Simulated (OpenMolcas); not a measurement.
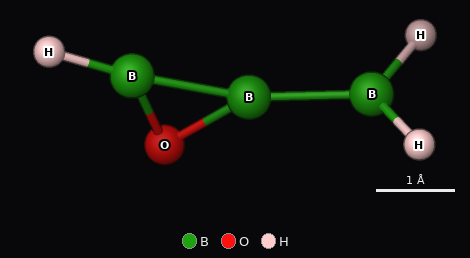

The input geometry (ball-and-stick view, seen at a tilt).

Property calculation, with input and output: B3H3O (part 1 of 2)

System: B3H3O.
Method: OLYP/ANO-XS-VDZ, RKS (OpenMolcas 26.06).

The geometry comes from this level: GFN2-xTB.

## Input file
```
* B3H3O Kohn-Sham DFT
>>> EXPORT MOLCAS_PRINT=2

&GATEWAY
  Coord
  7
  angstrom
  B       -1.055910       0.914400      -0.441010
  B        0.006890      -0.140940       0.073420
  B        1.352420      -0.852730       0.418690
  O        0.146230      -1.404220       0.645540
  H       -1.400040       0.955630      -1.563440
  H       -1.465920       1.782890       0.234360
  H        2.416340      -1.255030       0.632430
  Basis = ANO-XS-VDZ
  Group = NoSym

&SEWARD

&SCF
  KSDFT = OLYP
  PrOrbitals = 0

&LOCALISATION
  Boys
```

Run on 1 thread of Arm Neoverse V2, 24 GiB of memory available, shared host.

Run as:
```bash
export MOLCAS_MEM=1860
pymolcas calc.inp > calc.log
```

## Log
```
--- Start Module: gateway ---

                                              &GATEWAY

                       available to each process: 1.9 GB of memory, 1 thread

++    Symmetry information:
      ---------------------

                    Character Table for C1

                             E
                    a        1  x, y, xy, Rz, z, xz, Ry, yz, Rx, I
--

++    Basis set information:
      ----------------------

      Basis set label: B.ANO-XS...3S2P.

      Electronic valence basis set:
      ------------------
      Associated Effective Charge   5.000000 au
      Associated Actual Charge      5.000000 au
      Nuclear Model: Finite nucleus - Gaussian distribution
        Gaussian exponent, Xi/bohr**(-2):  7.11787E+08

      Shell  nPrim  nBasis  Cartesian Spherical Contaminant
         s       8       3        X
         p       4       2        X

      Basis set label: O.ANO-XS...3S2P.

      Electronic valence basis set:
      ------------------
      Associated Effective Charge   8.000000 au
      Associated Actual Charge      8.000000 au
      Nuclear Model: Finite nucleus - Gaussian distribution
        Gaussian exponent, Xi/bohr**(-2):  5.86314E+08

      Shell  nPrim  nBasis  Cartesian Spherical Contaminant
         s       8       3        X
         p       4       2        X

      Basis set label: H.ANO-XS...2S.

      Electronic valence basis set:
      ------------------
      Associated Effective Charge   1.000000 au
      Associated Actual Charge      1.000000 au
      Nuclear Model: Finite nucleus - Gaussian distribution
        Gaussian exponent, Xi/bohr**(-2):  2.12482E+09

      Shell  nPrim  nBasis  Cartesian Spherical Contaminant
         s       4       2        X
--

++    Molecular structure info:
      -------------------------

                    ************************************************
                    **** Cartesian Coordinates / bohr, angstrom ****
                    ************************************************

     Center  Label                x              y              z                     x              y              z
        1      B1              -1.995381       1.727966      -0.833388             -1.055910       0.914400      -0.441010
        2      B2               0.013020      -0.266338       0.138744              0.006890      -0.140940       0.073420
        3      B3               2.555703      -1.611426       0.791209              1.352420      -0.852730       0.418690
        4      O4               0.276335      -2.653591       1.219894              0.146230      -1.404220       0.645540
        5      H5              -2.645692       1.805879      -2.954473             -1.400040       0.955630      -1.563440
        6      H6              -2.770187       3.369174       0.442876             -1.465920       1.782890       0.234360
        7      H7               4.566221      -2.371663       1.195119              2.416340      -1.255030       0.632430

                    ***************************************
                    *    InterNuclear Distances / bohr    *
                    ***************************************

               1 B1            2 B2            3 B3            4 O4            5 H5            6 H6
    1 B1       0.000000
    2 B2       2.992651        0.000000
    3 B3       5.873944        2.949612        0.000000
    4 O4       5.345531        2.633856        2.542715        0.000000
    5 H5       2.219905        4.575022        7.263789        6.771297        0.000000
    6 H6       2.218725        4.588648        7.300193        6.794023        3.741841        0.000000
    7 H7       7.998526        5.126398        2.187072        4.299212        9.310353        9.345906

               7 H7
    7 H7       0.000000

                    *******************************************
                    *    InterNuclear Distances / angstrom    *
                    *******************************************

               1 B1            2 B2            3 B3            4 O4            5 H5            6 H6
    1 B1       0.000000
    2 B2       1.583643        0.000000
    3 B3       3.108357        1.560868        0.000000
    4 O4       2.828733        1.393777        1.345547        0.000000
    5 H5       1.174723        2.420997        3.843832        3.583216        0.000000
    6 H6       1.174099        2.428208        3.863096        3.595242        1.980097        0.000000
    7 H7       4.232637        2.712773        1.157349        2.275045        4.926826        4.945641

               7 H7
    7 H7       0.000000

                    **************************************
                    *    Valence Bond Angles / degree    *
                    **************************************
                          Atom centers                 Phi
                      2 B2       1 B1       5 H5       122.03
                      2 B2       1 B1       6 H6       122.71
                      5 H5       1 B1       6 H6       114.92
                      1 B1       2 B2       3 B3       162.61
                      1 B1       2 B2       4 O4       143.56
                      3 B3       2 B2       4 O4        53.82
                      2 B2       3 B3       4 O4        56.73
                      2 B2       3 B3       7 H7       172.67
                      4 O4       3 B3       7 H7       130.58
                      2 B2       4 O4       3 B3        69.45

           ***************************************************************
           *              Valence Dihedral Angles / degree               *
           ***************************************************************
                    Atom centers                       Phi1     Phi2     Theta
           3 B3       2 B2       1 B1       5 H5        162.61   122.03    84.06
           3 B3       2 B2       1 B1       6 H6        162.61   122.71   -88.95
           4 O4       2 B2       1 B1       5 H5        143.56   122.03   -93.03
           4 O4       2 B2       1 B1       6 H6        143.56   122.71    93.96
           1 B1       2 B2       3 B3       4 O4        162.61    56.73  -177.86
           1 B1       2 B2       3 B3       7 H7        162.61   172.67     6.78
           4 O4       2 B2       3 B3       7 H7         53.82   172.67  -175.36
           1 B1       2 B2       4 O4       3 B3        143.56    69.45   178.92
           2 B2       4 O4       3 B3       7 H7         69.45   130.58   179.22
--

            Nuclear Potential Energy             76.13626763 au

--- Stop Module: gateway /rc=_RC_ALL_IS_WELL_ ---

--- Start Module: seward ---

                                              &SEWARD

                       available to each process: 1.9 GB of memory, 1 thread

               SEWARD will generate:
                  Multipole Moment integrals up to order  2
                  Kinetic Energy integrals
                  Nuclear Attraction integrals (finite nuclei - Gaussian type)
                  One-Electron Hamiltonian integrals
                  Velocity integrals
                  Orbital angular momentum around (  0.1897  -0.7929   0.3698 )
                  Velocity quadrupole around (  0.1897  -0.7929   0.3698 )
                  Two-Electron Repulsion integrals

                   Integrals are discarded if absolute value <: 1.00E-14
                   Integral cutoff threshold is set to       <: 1.00E-16

            Nuclear Potential Energy             76.13626763 au

      Basis set specifications :
      Symmetry species         a
      Basis functions           42

--- Stop Module: seward /rc=_RC_ALL_IS_WELL_ ---

--- Start Module: scf ---

                                                &SCF

                       available to each process: 1.9 GB of memory, 1 thread

 ###############################################################################
 ###     Minimized-density-differences option turned off!                    ###
 ###############################################################################
++    Input section:
      --------------

      Header of the integral files:

      Cartesian coordinates in angstrom:
      -----------------------------------------------------
      No.  Label        X            Y            Z
      -----------------------------------------------------
       1   B1        -1.05591000   0.91440000  -0.44101000
       2   B2         0.00689000  -0.14094000   0.07342000
       3   B3         1.35242000  -0.85273000   0.41869000
       4   O4         0.14623000  -1.40422000   0.64554000
       5   H5        -1.40004000   0.95563000  -1.56344000
       6   H6        -1.46592000   1.78289000   0.23436000
       7   H7         2.41634000  -1.25503000   0.63243000
      -----------------------------------------------------
      Nuclear repulsion energy =   76.13626763
--

++    Orbital specifications:
      -----------------------

      Symmetry species               1
                                     a
      Frozen orbitals                0
      Occupied orbitals             13
      Secondary orbitals            29
      Deleted orbitals               0
      Total number of orbitals      42
      Number of basis functions     42
--

      Molecular charge                           0.000

      Numerical integration parameters
      --------------------------------
      Radial quadrature type:                         MHL
      Size of radial grid:                            75
      Lebedev angular grid:                           29
      Angular grid pruned with the crowding factor:  3.00E+00
                                 and fading factor:  6.00E+00
      Screening threshold for integral computation:   1.00E-11
      Radial quadrature accuracy:                     1.00E-25
      Maximum batch size:                             128
      AO values are stored on disk
      The same grid will be used for all iterations.

      DFT functional specifications
      -----------------------------
      Using Libxc version: 6.2.2
      Please cite the following reference:
      S. Lehtola, C. Steigemann, M. J.T. Oliveira, and M. A.L. Marques.,  SoftwareX 7, 1–5 (2018) doi:10.1016/j.softx.2017.11.002

      * Handy & Cohen OPTX 01
        - N. C. Handy and A. J. Cohen.,  Mol. Phys. 99, 403 (2001) doi:10.1080/00268970010018431
      * Lee, Yang & Parr
        - C. Lee, W. Yang, and R. G. Parr.,  Phys. Rev. B 37, 785 (1988) doi:10.1103/PhysRevB.37.785
        - B. Miehlich, A. Savin, H. Stoll, and H. Preuss.,  Chem. Phys. Lett. 157, 200 (1989) doi:10.1016/0009-2614(89)87234-3

++    Optimization specifications:
      ----------------------------

      SCF Algorithm: Conventional
      D(i)-D(i-1) density differences are used
      Number of density matrices in core                 5
      Maximum number of NDDO SCF iterations            400
      Maximum number of HF SCF iterations              400
      Threshold for SCF energy change             1.00E-09
      Threshold for density matrix                1.00E-04
      Threshold for Fock matrix                   1.50E-04
      Threshold for linear dependence             1.00E-09
      Threshold at which DIIS is turned on        1.50E-01
      Maximum depth in the DIIS procedure                5
      Maximum depth in the BFGS Hessian update          30
      Threshold at which QNR/C2DIIS is turned on  7.50E-02
      Threshold for Norm(delta) (QNR/C2DIIS)      1.00E-03
      All orbitals punched on: SCFORB
--

      Input vectors read from INPORB
      Orbital file label: *Guess orbitals

++ Convergence information
                                   OLYP       iterations: Energy and convergence statistics
```

Cost: the OpenMolcas run behind this (7 atoms in its input) took 4.5 s (wall time) on one thread of Arm Neoverse V2. The machine was shared with other jobs, which can slow a run.
